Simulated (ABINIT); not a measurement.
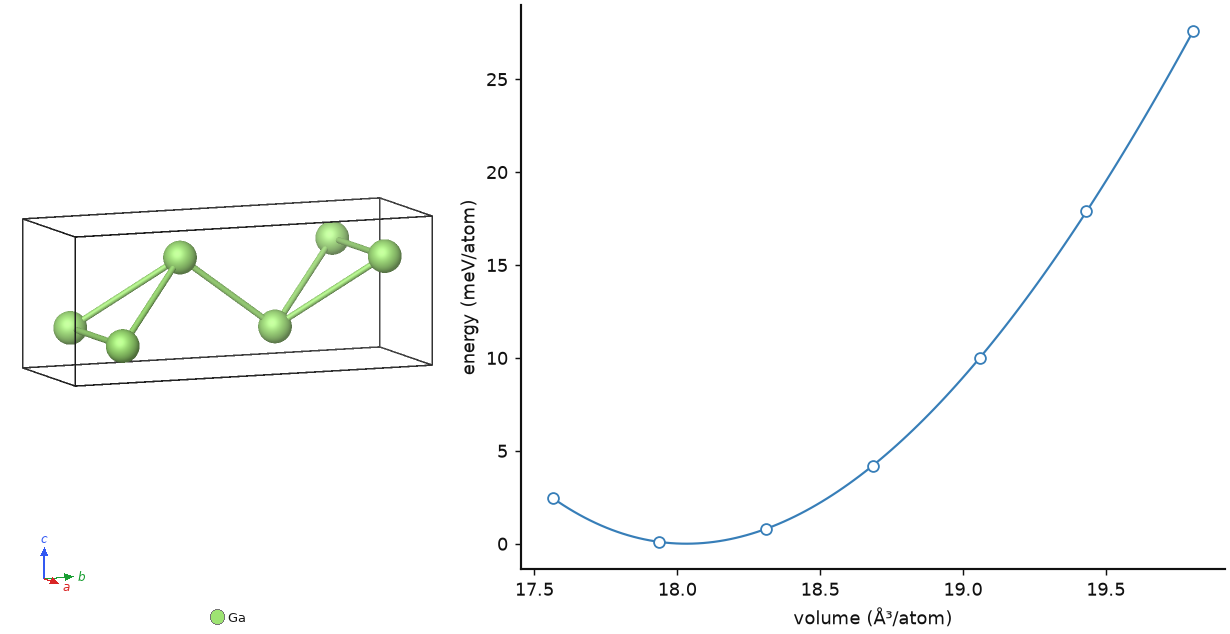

The picture above shows the energy against volume for Ga, space group Cmcm (No. 63). The conventional cell is drawn beside the plot.

Starting cell:
```
CELL_PARAMETERS angstrom
1.45000 -4.06500 0.00000
1.45000 4.06500 0.00000
0.00000 0.00000 3.17000
ATOMIC_POSITIONS crystal
Ga 0.13300 0.86700 0.75000
Ga 0.86700 0.13300 0.25000
```

How it was computed, with ABINIT 10.8.3: plane-wave DFT, no spin polarisation; energies at scaled volumes of the given cell, shape and fractions fixed, counted from the fit's minimum, third-order Birch-Murnaghan fit. Level: PBEsol.

k mesh 10×10×8; occupations Fermi–Dirac; smearing width 0.05 eV; potentials PseudoDojo NC SR PBEsol v0.4.1 standard; wave cutoff 1088 eV.

From this curve and the settings, what does the calculation give for the pressure at the same points?

The pressure falls from 1.65 GPa at volume 17.56 Å³/atom to −4.58 GPa at 19.81 Å³/atom, and changes sign near 18.02 Å³/atom.

| volume (Å³/atom) | pressure (GPa) |
| --- | --- |
| 17.56 | 1.65 |
| 17.94 | 0.27 |
| 18.31 | −0.97 |
| 18.68 | −2.06 |
| 19.06 | −3.01 |
| 19.43 | −3.85 |
| 19.81 | −4.58 |

Caveats: pressures at fixed basis lie under the slope of the energies; shape and atomic fractions are frozen while scaling, which makes layered, chain and framework solids too stiff.

The PBEsol equation of state behind this (2 atoms in its input) took 23 min of wall time on one thread of Arm Neoverse V2. Launch command: `abinit run.abi > log 2>&1`. The host was shared with other jobs, which can slow a run.
